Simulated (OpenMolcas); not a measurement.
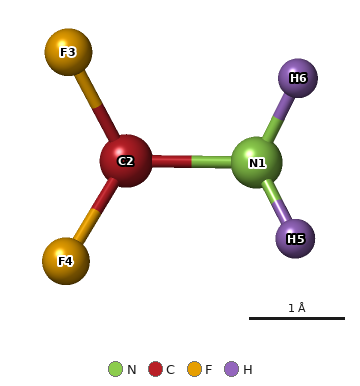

**Figure 1.** The structure as given in the input (ball-and-stick view, seen on its broad side; atoms are numbered from 1 in the order of the input).

# Property calculation of CH2F2N (part 1 of 2)

The run: property calculation of CH2F2N, multiplicity 4. Method and program: revTPSS/cc-pV(D+d)Z, UKS, C-PCM solvent methanol (OpenMolcas 26.06).

The geometry is that of the parent species in another charge or spin state. The geometry comes from this level: GFN2-xTB.

## Input
```
&GATEWAY
BasLib=$CurrDir
Coord
6
angstrom
N       -0.055670       0.765210       0.162270
C       -0.430060      -0.545930      -0.007710
F        0.159200      -1.443730       0.816100
F       -0.384220      -1.004480      -1.276970
H        0.207890       1.269690      -0.673600
H        0.502860       0.959250       0.979920
Basis=cc-pVDpdZ
Group=NoSym
RF-Input
PCM-Model
Solvent=methanol
Conductor
End of RF-Input
&SEWARD
&SCF
UHF
Spin=4
KSDFT=2
1.0 MGGA_X_REVTPSS
1.0 MGGA_C_REVTPSS
PrOrbitals=1 1
```

Hardware: 1 thread of Arm Neoverse V2, 24 GiB of memory available, shared host.

Launched with:
```bash
export MOLCAS_MEM=1860
pymolcas mol.inp > mol.log
```

## Output
```
--- Start Module: gateway ---

                                              &GATEWAY

                       available to each process: 1.9 GB of memory, 1 thread

 Basis Set     1 Label: N.CC-PVDPDZ
 Basis set is read from library:.
 basistype.tbl is not found

 Basis Set     2 Label: C.CC-PVDPDZ
 Basis set is read from library:.
 basistype.tbl is not found

 Basis Set     3 Label: F.CC-PVDPDZ
 Basis set is read from library:.
 basistype.tbl is not found

 Basis Set     4 Label: H.CC-PVDPDZ
 Basis set is read from library:.
 basistype.tbl is not found

++    Symmetry information:
      ---------------------

                    Character Table for C1

                             E
                    a        1  x, y, xy, Rz, z, xz, Ry, yz, Rx, I
--

++    Basis set information:
      ----------------------

      Basis set label: N.CC-PVDPDZ.........

      Electronic valence basis set:
      ------------------
      Associated Effective Charge   7.000000 au
      Associated Actual Charge      7.000000 au
      Nuclear Model: Point charge

      Shell  nPrim  nBasis  Cartesian Spherical Contaminant
         s       9       3        X
         p       4       2        X
         d       1       1                 X

      Basis set label: C.CC-PVDPDZ.........

      Electronic valence basis set:
      ------------------
      Associated Effective Charge   6.000000 au
      Associated Actual Charge      6.000000 au
      Nuclear Model: Point charge

      Shell  nPrim  nBasis  Cartesian Spherical Contaminant
         s       9       3        X
         p       4       2        X
         d       1       1                 X

      Basis set label: F.CC-PVDPDZ.........

      Electronic valence basis set:
      ------------------
      Associated Effective Charge   9.000000 au
      Associated Actual Charge      9.000000 au
      Nuclear Model: Point charge

      Shell  nPrim  nBasis  Cartesian Spherical Contaminant
         s       9       3        X
         p       4       2        X
         d       1       1                 X

      Basis set label: H.CC-PVDPDZ.........

      Electronic valence basis set:
      ------------------
      Associated Effective Charge   1.000000 au
      Associated Actual Charge      1.000000 au
      Nuclear Model: Point charge

      Shell  nPrim  nBasis  Cartesian Spherical Contaminant
         s       4       2        X
         p       1       1        X
--

++    Molecular structure info:
      -------------------------

                    ************************************************
                    **** Cartesian Coordinates / bohr, angstrom ****
                    ************************************************

     Center  Label                x              y              z                     x              y              z
        1      N1              -0.105201       1.446037       0.306646             -0.055670       0.765210       0.162270
        2      C2              -0.812696      -1.031658      -0.014570             -0.430060      -0.545930      -0.007710
        3      F3               0.300844      -2.728254       1.542205              0.159200      -1.443730       0.816100
        4      F4              -0.726071      -1.898192      -2.413124             -0.384220      -1.004480      -1.276970
        5      H5               0.392855       2.399366      -1.272920              0.207890       1.269690      -0.673600
        6      H6               0.950268       1.812720       1.851780              0.502860       0.959250       0.979920

                    ***************************************
                    *    InterNuclear Distances / bohr    *
                    ***************************************

               1 N1            2 C2            3 F3            4 F4            5 H5            6 H6
    1 N1       0.000000
    2 C2       2.596672        0.000000
    3 F3       4.372207        2.557725        0.000000
    4 F4       4.355054        2.551753        4.169914        0.000000
    5 H5       1.911001        3.848211        5.850290        4.584874        0.000000
    6 H6       1.906807        3.831682        4.597612        5.896642        3.227788        0.000000

                    *******************************************
                    *    InterNuclear Distances / angstrom    *
                    *******************************************

               1 N1            2 C2            3 F3            4 F4            5 H5            6 H6
    1 N1       0.000000
    2 C2       1.374099        0.000000
    3 F3       2.313672        1.353490        0.000000
    4 F4       2.304595        1.350330        2.206624        0.000000
    5 H5       1.011258        2.036385        3.095840        2.426211        0.000000
    6 H6       1.009039        2.027639        2.432951        3.120368        1.708072        0.000000

                    **************************************
                    *    Valence Bond Angles / degree    *
                    **************************************
                          Atom centers                 Phi
                      2 C2       1 N1       5 H5       116.41
                      2 C2       1 N1       6 H6       115.76
                      5 H5       1 N1       6 H6       115.44
                      1 N1       2 C2       3 F3       116.04
                      1 N1       2 C2       4 F4       115.53
                      3 F3       2 C2       4 F4       109.40

           ***************************************************************
           *              Valence Dihedral Angles / degree               *
           ***************************************************************
                    Atom centers                       Phi1     Phi2     Theta
           3 F3       2 C2       1 N1       5 H5        116.04   116.41   130.75
           3 F3       2 C2       1 N1       6 H6        116.04   115.76    -9.80
           4 F4       2 C2       1 N1       5 H5        115.53   116.41     0.73
           4 F4       2 C2       1 N1       6 H6        115.53   115.76  -139.82
--

            Nuclear Potential Energy            124.50311472 au

--- Stop Module: gateway /rc=_RC_ALL_IS_WELL_ ---

--- Start Module: seward ---

                                              &SEWARD

                       available to each process: 1.9 GB of memory, 1 thread

               SEWARD will generate:
                  Multipole Moment integrals up to order  2
                  Kinetic Energy integrals
                  Nuclear Attraction integrals (point charge)
                  One-Electron Hamiltonian integrals
                  Velocity integrals
                  Reaction Field integrals (PCM)
                  Orbital angular momentum around ( -0.2719  -1.1479  -0.1794 )
                  Velocity quadrupole around ( -0.2719  -1.1479  -0.1794 )
                  Two-Electron Repulsion integrals

                   Integrals are discarded if absolute value <: 1.00E-14
                   Integral cutoff threshold is set to       <: 1.00E-16

            Nuclear Potential Energy            124.50311472 au

      Basis set specifications :
      Symmetry species         a
      Basis functions           66

--- Stop Module: seward /rc=_RC_ALL_IS_WELL_ ---
--- Module seward spent 1 second ---

--- Start Module: scf ---

                                                &SCF

                       available to each process: 1.9 GB of memory, 1 thread

++    Input section:
      --------------

      Header of the integral files:

      Cartesian coordinates in angstrom:
      -----------------------------------------------------
      No.  Label        X            Y            Z
      -----------------------------------------------------
       1   N1        -0.05567000   0.76521000   0.16227000
       2   C2        -0.43006000  -0.54593000  -0.00771000
       3   F3         0.15920000  -1.44373000   0.81610000
       4   F4        -0.38422000  -1.00448000  -1.27697000
       5   H5         0.20789000   1.26969000  -0.67360000
       6   H6         0.50286000   0.95925000   0.97992000
      -----------------------------------------------------
      Nuclear repulsion energy =  124.50311472
--

++    Orbital specifications:
      -----------------------

      Symmetry species               1
                                     a
      Frozen orbitals                0
      Start temperature = 0.500
      End temperature   = 0.010
      Temperature Factor= 0.460
      Deleted orbitals               0
      Total number of orbitals      66
      Number of basis functions     66
--

      Molecular charge                           0.000

      Polarizable Continuum Model (PCM) activated
      Solvent: methanol
      Version: Conductor
      Average area for surface element on the cavity boundary: 0.4000 angstrom^2
      Minimum radius for added spheres: 0.2000 angstrom
      Calculation type: equilibrium

      Numerical integration parameters
      --------------------------------
      Radial quadrature type:                         MHL
      Size of radial grid:                            75
      Lebedev angular grid:                           29
      Angular grid pruned with the crowding factor:  3.00E+00
                                 and fading factor:  6.00E+00
      Screening threshold for integral computation:   1.00E-11
      Radial quadrature accuracy:                     1.00E-25
      Maximum batch size:                             128
      AO values are stored on disk
      The same grid will be used for all iterations.

      DFT functional specifications
      -----------------------------
      Using Libxc version: 6.2.2
      Please cite the following reference:
      S. Lehtola, C. Steigemann, M. J.T. Oliveira, and M. A.L. Marques.,  SoftwareX 7, 1–5 (2018) doi:10.1016/j.softx.2017.11.002

      * revised Tao, Perdew, Staroverov & Scuseria
        - J. P. Perdew, A. Ruzsinszky, G. I. Csonka, L. A. Constantin, and J. Sun.,  Phys. Rev. Lett. 103, 026403 (2009) doi:10.1103/PhysRevLett.103.026403
        - J. P. Perdew, A. Ruzsinszky, G. I. Csonka, L. A. Constantin, and J. Sun.,  Phys. Rev. Lett. 106, 179902 (2011) doi:10.1103/PhysRevLett.106.179902
      * revised TPSS correlation
        - J. P. Perdew, A. Ruzsinszky, G. I. Csonka, L. A. Constantin, and J. Sun.,  Phys. Rev. Lett. 103, 026403 (2009) doi:10.1103/PhysRevLett.103.026403
        - J. P. Perdew, A. Ruzsinszky, G. I. Csonka, L. A. Constantin, and J. Sun.,  Phys. Rev. Lett. 106, 179902 (2011) doi:10.1103/PhysRevLett.106.179902

++    Optimization specifications:
      ----------------------------

      SCF Algorithm: Conventional USCF
      D(i)-D(i-1) density differences are used
      Number of density matrices in core                 5
      Maximum number of NDDO SCF iterations            400
      Maximum number of HF SCF iterations              400
      Threshold for SCF energy change             1.00E-09
      Threshold for density matrix                1.00E-04
      Threshold for Fock matrix                   1.50E-04
      Threshold for linear dependence             1.00E-09
      Threshold at which DIIS is turned on        1.50E-01
      Maximum depth in the DIIS procedure                5
      Maximum depth in the BFGS Hessian update          30
      Threshold at which QNR/C2DIIS is turned on  7.50E-02
      Threshold for Norm(delta) (QNR/C2DIIS)      1.00E-03
      All orbitals punched on: UHFORB
--

      Input vectors read from INPORB
      Orbital file label: *Guess orbitals

++ Convergence information
                               UHF [...]      iterations: Energy and convergence statistics
```

Time and hardware: the OpenMolcas run behind this (6 atoms in its input) needed 22 s (wall time) on one thread of Arm Neoverse V2. The machine was shared with other jobs, which can slow a run.
